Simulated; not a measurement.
# NH₂Cl (triplet): correlated methods under varied settings at distance Cl1–H2 along a hydrogen transfer = 1.189 Å

What do other methods and options give for NH₂Cl (triplet) at this geometry, and how long do they take?

Computed with an electronic-structure code, Gaussian basis. Level: the settings change from run to run.

10 further runs of the same task are left out: 9 that didn't finish, 1 set aside as unsound or not needed.

**1. The geometry**

The geometry derives from fragments relaxed apart (PBE0/def2-TZVP) and kept rigid, so it is no stationary point. A hydrogen atom is moved between rigid fragments.

4 atoms, charge 0, spin multiplicity 3.

Atoms are counted from 1 here; the program's logs count them from 0.

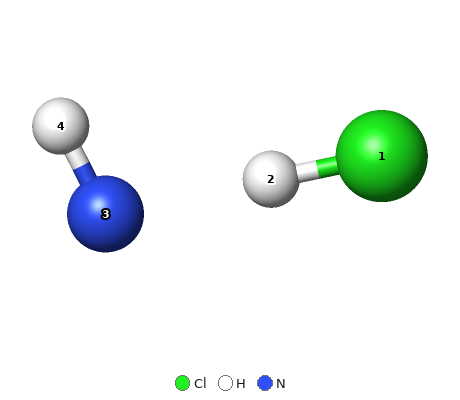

The geometry (chlorine green, hydrogen white, nitrogen blue); atoms are numbered from 1 in the order of the file.

**2. MP2 on UHF/6-31G***

File in.yaml:

```yaml
crystal:
  periodic: [false, false, false]
  atoms:
    - {symbol: Cl, position_ang: [-1.851020, 0.251057, 0.000000]}
    - {symbol: H, position_ang: [-0.662020, 0.251057, 0.000000]}
    - {symbol: N, position_ang: [1.121980, 0.251057, 0.000000]}
    - {symbol: H, position_ang: [1.391061, -0.753170, 0.000000]}
basis:
  gaussian: {orbitals: "6-31G*"}
magnetization: {spin_polarized: true, initial_magnetization: 2}
correlation: {method: mp2, electrons: all}
output: {forces: true}
```

Run with:

```console
$ dft run in.yaml --threads 1 --pin off --events-out ev --progress --plain --max-ram 2393MiB
```

What it wrote:

```text
Functional definition: HF
  name "HF"
  cite "Fock, Z. Phys. 61, 126 (1930) doi:10.1007/BF01340294"
  parent pbe
  exchange = exact_x
  correlation = 0
364 factors; integrals over basis functions are off by at most 8.4e-4 eV
mean field evaluation 1: about -14012.9220 eV, gradient 1.2e1 eV
mean field evaluation 2: about -14012.9241 eV, gradient 1.2e1 eV
mean field evaluation 4: about -14014.0477 eV, gradient 1.3e0 eV
mean field evaluation 8: about -14014.0704 eV, gradient 1.9e-3 eV
mean field -14014.07044647 eV, -515.0075898296 hartree, gradient 2.5e-6 eV, S^2 2.014932; 0 other end points of the search recorded, 0 dependent functions left out
reference -14014.07044647 eV, -515.0075898296 hartree; 14, 12 occupied and 24, 26 virtual orbitals, 364 factors
second order -6.70868741 eV of doubles, -0.00000000 eV of singles
the calculation of the forces begins
Total energy: -14020.77913388 eV, -515.2541295446 hartree
Atom 0 at    -1.851020     0.251057     0.000000 Å, force    -4.601502    -0.098037     0.000000 eV/Å
Atom 1 at    -0.662020     0.251057     0.000000 Å, force     3.797080     0.270591    -0.000000 eV/Å
Atom 2 at     1.121980     0.251057     0.000000 Å, force     0.635085    -0.251415     0.000000 eV/Å
Atom 3 at     1.391061    -0.753170     0.000000 Å, force     0.169337     0.078861     0.000000 eV/Å
Dipole moment:     0.510259    -0.341260     0.000000 e Å
```

Wall time 0.52 s (1 thread of Arm Neoverse V2, shared host).

From the report: ⟨S²⟩ of the determinant 2.015 (pure triplet: 2.00).

**3. CCSD on ROHF/6-31++G****

in.yaml: that of step 2 with these lines changed.

```diff
@@ -8,5 +8,4 @@
 basis:
-  gaussian: {orbitals: "6-31G*"}
-magnetization: {spin_polarized: true, initial_magnetization: 2}
-correlation: {method: mp2, electrons: all}
-output: {forces: true}
+  gaussian: {orbitals: "6-31++G**"}
+magnetization: {spin_polarized: false, initial_magnetization: 2}
+correlation: {method: ccsd, electrons: outside_noble_gas}
```

Launched as before.

What it wrote (excerpt; [...] marks lines left out):

```text
Functional definition: HF
  name "HF"
  cite "Fock, Z. Phys. 61, 126 (1930) doi:10.1007/BF01340294"
  parent pbe
[...]
485 factors; integrals over basis functions are off by at most 1.4e-3 eV
[...]
mean field -14014.22291246 eV, -515.0131928514 hartree, gradient 5.7e-6 eV, S^2 2.000000; 0 other end points of the search recorded, 0 dependent functions left out
6 core orbitals not correlated: weight in the atoms' cores, before any rotation towards them, 1.000 or more for the frozen orbitals, at most 0.000 for the correlated occupied ones
reference -14014.22291246 eV, -515.0131928514 hartree; 8, 6 occupied and 40, 42 virtual orbitals, 485 factors
second order -6.91582572 eV of doubles, -0.11926031 eV of singles
cycle   1  -7.77360943 eV  change   -7.4e-1 eV  update   5.0e-2
[...]
cycle  12  -7.99557408 eV  change    5.0e-6 eV  update   6.4e-6
Total energy: -14022.21848654 eV, -515.3070247794 hartree
```

Run time: 1.5 s. Hardware: 1 thread of Arm Neoverse V2, shared host.

From the report: correlation -7.9956 eV; T1 0.015; largest double amplitude 0.03.

**4. MRCISD+Q(relaxed)(2,3)/STO-3G**

in.yaml: that of step 3 with these lines changed.

```diff
@@ -8,4 +8,5 @@
 basis:
-  gaussian: {orbitals: "6-31++G**"}
+  gaussian: {orbitals: STO-3G}
 magnetization: {spin_polarized: false, initial_magnetization: 2}
-correlation: {method: ccsd, electrons: outside_noble_gas}
+correlation: {method: fic_mrcisd_q_relaxed, electrons: outside_noble_gas, active_space: {window: {electrons: 2, orbitals: 3}, states: [{multiplicity: 3, weights: [0.5, 1, 1]}]}}
+scf: {lower_state_search: off}
```

Launched as before.

What it wrote (excerpt; [...] marks lines left out):

```text
Functional definition: HF
  name "HF"
  cite "Fock, Z. Phys. 61, 126 (1930) doi:10.1007/BF01340294"
  parent pbe
[...]
246 factors; integrals over basis functions are off by at most 5.8e-8 eV
[...]
mean field -13860.86357711 eV, -509.3773412280 hartree, gradient 3.7e-6 eV, S^2 2.000000; 0 other end points of the search recorded, 0 dependent functions left out
reference -13860.86357711 eV, -509.3773412280 hartree; 14, 12 occupied and 2, 4 virtual orbitals, 246 factors
state -13860.19004221 eV, -509.3525892771 hartree
state -13846.26164560 eV, -508.8407301425 hartree
state -13846.25469811 eV, -508.8404748269 hartree
contracted CI cycle   1: correlation 0.00000000 eV, 0.0000000000 hartree, residual 8.23e0 eV
contracted CI cycle   2: correlation -1.76277048 eV, -0.0647806201 hartree, residual 1.71e0 eV
[...]
contracted CI cycle 149: correlation -1.40851821 eV, -0.0517620896 hartree, residual 2.20e-4 eV
contracted CI cycle 150: correlation -1.40851821 eV, -0.0517620895 hartree, residual 1.17e-3 eV
contracted CI cycle 151: correlation -1.40851820 eV, -0.0517620892 hartree, residual 2.88e-3 eV
contracted CI cycle 152: correlation -1.40851821 eV, -0.0517620896 hartree, residual 1.50e-4 eV
contracted CI cycle 153: correlation -1.40851821 eV, -0.0517620896 hartree, residual 2.44e-4 eV
contracted CI cycle 154: correlation -1.40851821 eV, -0.0517620895 hartree, residual 2.19e-4 eV
contracted CI cycle 155: correlation -1.40851821 eV, -0.0517620895 hartree, residual 4.74e-4 eV
contracted CI cycle 156: correlation -1.40851821 eV, -0.0517620896 hartree, residual 1.14e-4 eV
state -13846.25469811 eV, -508.8404748269 hartree; corrected -13847.85295781 eV, -508.8992097875 hartree
Total energy: -13850.69452781 eV, -509.0036355591 hartree
Checks for a lower state left out: stability, starts, cluster_reference, orbital_swaps, neighbouring_geometries, increment
```

It took 0.91 s on 1 thread of Arm Neoverse V2, shared host.

From the report: 4 determinants; active occupations (of the averaged states) 0.80, 0.60, 0.60.

**5. NEVPT2(10,6)/def2-mTZVP**

File in.yaml:

```yaml
crystal:
  periodic: [false, false, false]
  atoms:
    - {symbol: Cl, position_ang: [-1.851020, 0.251057, 0.000000]}
    - {symbol: H, position_ang: [-0.662020, 0.251057, 0.000000]}
    - {symbol: N, position_ang: [1.121980, 0.251057, 0.000000]}
    - {symbol: H, position_ang: [1.391061, -0.753170, 0.000000]}
basis:
  gaussian: {orbitals: def2-mTZVP}
magnetization: {spin_polarized: false, initial_magnetization: 2}
correlation: {method: sc_nevpt2, electrons: outside_noble_gas, active_space: {window: {electrons: 10, orbitals: 6}, states: [{multiplicity: 3, weights: [0.5, 1, 1]}], root: 1}}
accuracy: high
scf: {lower_state_search: off}
output: {forces: true}
```

Launched as before.

What it wrote (excerpt; [...] marks lines left out):

```text
Functional definition: HF
  name "HF"
  cite "Fock, Z. Phys. 61, 126 (1930) doi:10.1007/BF01340294"
  parent pbe
[...]
765 factors; integrals over basis functions are off by at most 4.1e-9 eV
[...]
mean field -14015.05554905 eV, -515.0437916817 hartree, gradient 4.6e-8 eV, S^2 2.000000; 0 other end points of the search recorded, 0 dependent functions left out
reference -14015.05554905 eV, -515.0437916817 hartree; 14, 12 occupied and 33, 35 virtual orbitals, 765 factors
state -14014.90600312 eV, -515.0382959703 hartree
state -14011.20811015 eV, -514.9024009101 hartree
state -14011.07993287 eV, -514.8976904817 hartree
state -14014.90600312 eV, -515.0382959703 hartree; corrected -14021.64820909 eV, -515.2860674696 hartree
state -14011.20811015 eV, -514.9024009101 hartree; corrected -14017.94310463 eV, -515.1499073921 hartree
state -14011.07993287 eV, -514.8976904817 hartree; corrected -14017.81293106 eV, -515.1451236017 hartree
WARN: 3 active orbitals are nearly empty or full. The corrections depend on them more than the energy does, and are more stable in an active space without them
[...]
Total energy: -14017.94310463 eV, -515.1499073921 hartree
Atom 0 at    -1.851020     0.251057     0.000000 Å, force    -5.551144     0.043688     0.000000 eV/Å
Atom 1 at    -0.662020     0.251057     0.000000 Å, force     4.764639    -0.007166    -0.000000 eV/Å
Atom 2 at     1.121980     0.251057     0.000000 Å, force     0.479057     0.675714     0.000000 eV/Å
Atom 3 at     1.391061    -0.753170     0.000000 Å, force     0.307449    -0.712235    -0.000000 eV/Å
Dipole moment:     0.535313    -0.320581    -0.000000 e Å
Checks for a lower state left out: stability, starts, cluster_reference, orbital_swaps, neighbouring_geometries, increment
```

Run time: 1.8 s. Hardware: 1 thread of Arm Neoverse V2, shared host.

From the report: 16 determinants; active occupations (of the averaged states) 2.00, 2.00, 2.00, 1.40, 1.40, 1.20. The report marks this result as in doubt.

**6. BCCD on UHF/cc-pVDZ**

File in.yaml:

```yaml
crystal:
  periodic: [false, false, false]
  atoms:
    - {symbol: Cl, position_ang: [-1.851020, 0.251057, 0.000000]}
    - {symbol: H, position_ang: [-0.662020, 0.251057, 0.000000]}
    - {symbol: N, position_ang: [1.121980, 0.251057, 0.000000]}
    - {symbol: H, position_ang: [1.391061, -0.753170, 0.000000]}
basis:
  gaussian: {orbitals: cc-pVDZ}
magnetization: {spin_polarized: true, initial_magnetization: 2}
correlation: {method: bccd, electrons: outside_noble_gas}
accuracy: high
scf: {lower_state_search: off}
```

Same command.

What it wrote (excerpt; [...] marks lines left out):

```text
Functional definition: HF
  name "HF"
  cite "Fock, Z. Phys. 61, 126 (1930) doi:10.1007/BF01340294"
  parent pbe
[...]
849 factors; integrals over basis functions are off by at most 3.7e-9 eV
[...]
mean field -14015.05002248 eV, -515.0435885839 hartree, gradient 1.2e-8 eV, S^2 2.014622; 0 other end points of the search recorded, 0 dependent functions left out
6 core orbitals not correlated: weight in the atoms' cores, before any rotation towards them, 1.000 or more for the frozen orbitals, at most 0.000 for the correlated occupied ones
reference -14015.05002248 eV, -515.0435885839 hartree; 8, 6 occupied and 28, 30 virtual orbitals, 849 factors
second order -6.90706778 eV of doubles, -0.00000000 eV of singles
cycle   1  -7.64374604 eV  change   -7.4e-1 eV  update   4.8e-2
[...]
cycle  25  -7.85348420 eV  change   7.7e-10 eV  update   1.1e-9
Total energy: -14022.90350667 eV, -515.3321988048 hartree
Checks for a lower state left out: stability, starts, cluster_reference, orbital_swaps, neighbouring_geometries, increment
```

It took 2.5 s on 1 thread of Arm Neoverse V2, shared host.

From the report: ⟨S²⟩ of the determinant 2.015 (pure triplet: 2.00); correlation -7.8535 eV; largest double amplitude 0.04.

**7. HF/def2-mTZVP**

in.yaml: that of step 6 with these lines changed.

```diff
@@ -8,6 +8,6 @@
 basis:
-  gaussian: {orbitals: cc-pVDZ}
+  gaussian: {orbitals: def2-mTZVP}
 magnetization: {spin_polarized: true, initial_magnetization: 2}
-correlation: {method: bccd, electrons: outside_noble_gas}
-accuracy: high
+hamiltonian: {xc: hf}
 scf: {lower_state_search: off}
+output: {orbitals: {seedname: orbitals}}
```

Same command.

What it wrote:

```text
Functional definition: HF
  name "HF"
  cite "Fock, Z. Phys. 61, 126 (1930) doi:10.1007/BF01340294"
  parent pbe
  exchange = exact_x
  correlation = 0
these checks for a lower state are left out or cut short: stability, starts, cluster_reference, orbital_swaps, neighbouring_geometries, increment
412 factors; integrals over basis functions are off by at most 1.3e-3 eV
mean field evaluation 1: about -14014.0357 eV, gradient 1.2e1 eV
mean field evaluation 2: about -14014.0618 eV, gradient 1.2e1 eV
mean field evaluation 4: about -14015.2352 eV, gradient 1.4e0 eV
mean field evaluation 8: about -14015.2612 eV, gradient 9.1e-2 eV
mean field -14015.26145541 eV, -515.0513586010 hartree, gradient 3.6e-6 eV, S^2 2.016845; 0 other end points of the search recorded, 0 dependent functions left out
reference -14015.26145541 eV, -515.0513586010 hartree; 14, 12 occupied and 33, 35 virtual orbitals, 412 factors
Total energy: -14015.26145541 eV, -515.0513586010 hartree
Checks for a lower state left out: stability, starts, cluster_reference, orbital_swaps, neighbouring_geometries, increment
```

It took 0.24 s on 1 thread of Arm Neoverse V2, shared host.

From the report: ⟨S²⟩ of the determinant 2.017 (pure triplet: 2.00).

**8. CCSD(T) on UHF/def2-SVP**

in.yaml: that of step 7 with these lines changed.

```diff
@@ -8,6 +8,5 @@
 basis:
-  gaussian: {orbitals: def2-mTZVP}
+  gaussian: {orbitals: def2-SVP}
 magnetization: {spin_polarized: true, initial_magnetization: 2}
-hamiltonian: {xc: hf}
-scf: {lower_state_search: off}
-output: {orbitals: {seedname: orbitals}}
+correlation: {method: ccsd_t, electrons: outside_noble_gas, diis_vectors: 12}
+accuracy: high
```

Launched as before.

What it wrote (excerpt; [...] marks lines left out):

```text
Functional definition: HF
  name "HF"
  cite "Fock, Z. Phys. 61, 126 (1930) doi:10.1007/BF01340294"
  parent pbe
[...]
786 factors; integrals over basis functions are off by at most 8.5e-9 eV
[...]
mean field -14009.52706342 eV, -514.8406235821 hartree, gradient 2.5e-8 eV, S^2 2.015316; 0 other end points of the search recorded, 0 dependent functions left out
6 core orbitals not correlated: weight in the atoms' cores, before any rotation towards them, 1.000 or more for the frozen orbitals, at most 0.000 for the correlated occupied ones
reference -14009.52706342 eV, -514.8406235821 hartree; 8, 6 occupied and 28, 30 virtual orbitals, 786 factors
second order -6.86518419 eV of doubles, -0.00000000 eV of singles
cycle   1  -7.58427767 eV  change   -7.2e-1 eV  update   4.7e-2
[...]
cycle  23  -7.80358937 eV  change  -4.1e-10 eV  update   1.5e-9
perturbative correction -0.11313177 eV, -0.0041575160 hartree
Total energy: -14017.44378456 eV, -515.1315577181 hartree
```

Run time: 2 s. Hardware: 1 thread of Arm Neoverse V2, shared host.

From the report: ⟨S²⟩ of the determinant 2.015 (pure triplet: 2.00); correlation -7.9167 eV; T1 0.008; largest double amplitude 0.03.

**9. CCSD on ROHF/def2-mTZVP**

in.yaml: that of step 8 with these lines changed.

```diff
@@ -8,5 +8,5 @@
 basis:
-  gaussian: {orbitals: def2-SVP}
-magnetization: {spin_polarized: true, initial_magnetization: 2}
-correlation: {method: ccsd_t, electrons: outside_noble_gas, diis_vectors: 12}
+  gaussian: {orbitals: def2-mTZVP}
+magnetization: {spin_polarized: false, initial_magnetization: 2}
+correlation: {method: ccsd, electrons: outside_noble_gas, diis_vectors: 12}
 accuracy: high
```

Same command.

What it wrote (excerpt; [...] marks lines left out):

```text
Functional definition: HF
  name "HF"
  cite "Fock, Z. Phys. 61, 126 (1930) doi:10.1007/BF01340294"
  parent pbe
[...]
765 factors; integrals over basis functions are off by at most 4.1e-9 eV
[...]
mean field -14015.05554905 eV, -515.0437916817 hartree, gradient 4.6e-8 eV, S^2 2.000000; 0 other end points of the search recorded, 0 dependent functions left out
6 core orbitals not correlated: weight in the atoms' cores, before any rotation towards them, 1.000 or more for the frozen orbitals, at most 0.000 for the correlated occupied ones
reference -14015.05554905 eV, -515.0437916817 hartree; 8, 6 occupied and 33, 35 virtual orbitals, 765 factors
second order -7.01043464 eV of doubles, -0.12294508 eV of singles
cycle   1  -7.83351214 eV  change   -7.0e-1 eV  update   4.9e-2
[...]
cycle  23  -8.04996756 eV  change  -7.7e-10 eV  update   1.6e-9
Total energy: -14023.10551661 eV, -515.3396225332 hartree
```

Run time: 2.2 s. Hardware: 1 thread of Arm Neoverse V2, shared host.

From the report: correlation -8.0500 eV; T1 0.014; largest double amplitude 0.04.

**10. The runs in one table**

Where basis and cores are those of an earlier UCCSDT(Q)/cc-pVDZ run (-14023.0482 eV), and the state is the same kind, the miss against it is given. † marks a result that the program doubts.

```csv
level,correlated,functions,energy (eV),from UCCSDT(Q) (meV),time
MP2 on UHF/6-31G*,all,38,-14020.7791,,0.52 s
CCSD on ROHF/6-31++G**,outside noble gas,54,-14022.2185,,1.5 s
"MRCISD+Q(relaxed)(2,3)/STO-3G (mean of several states)",outside noble gas,16,-13850.6945,,0.91 s
"NEVPT2(10,6)/def2-mTZVP (excited root 1 of an average) †",outside noble gas,47,-14017.9431,,1.8 s
BCCD on UHF/cc-pVDZ,outside noble gas,42,-14022.9035,144.7,2.5 s
HF/def2-mTZVP,,47,-14015.2615,,0.24 s
CCSD(T) on UHF/def2-SVP,outside noble gas,42,-14017.4438,,2 s
CCSD on ROHF/def2-mTZVP,outside noble gas,47,-14023.1055,,2.2 s
```

**11. What came out**

```
quantity                       value
    runs                           8
quickest       HF/def2-mTZVP, 0.24 s
 slowest  BCCD on UHF/cc-pVDZ, 2.5 s
```

Total energies in different bases, with other cores or another treatment of relativity can't be set against each other. BCCD on UHF/cc-pVDZ took 10 times as long as HF/def2-mTZVP; the jobs differ in more than the method.
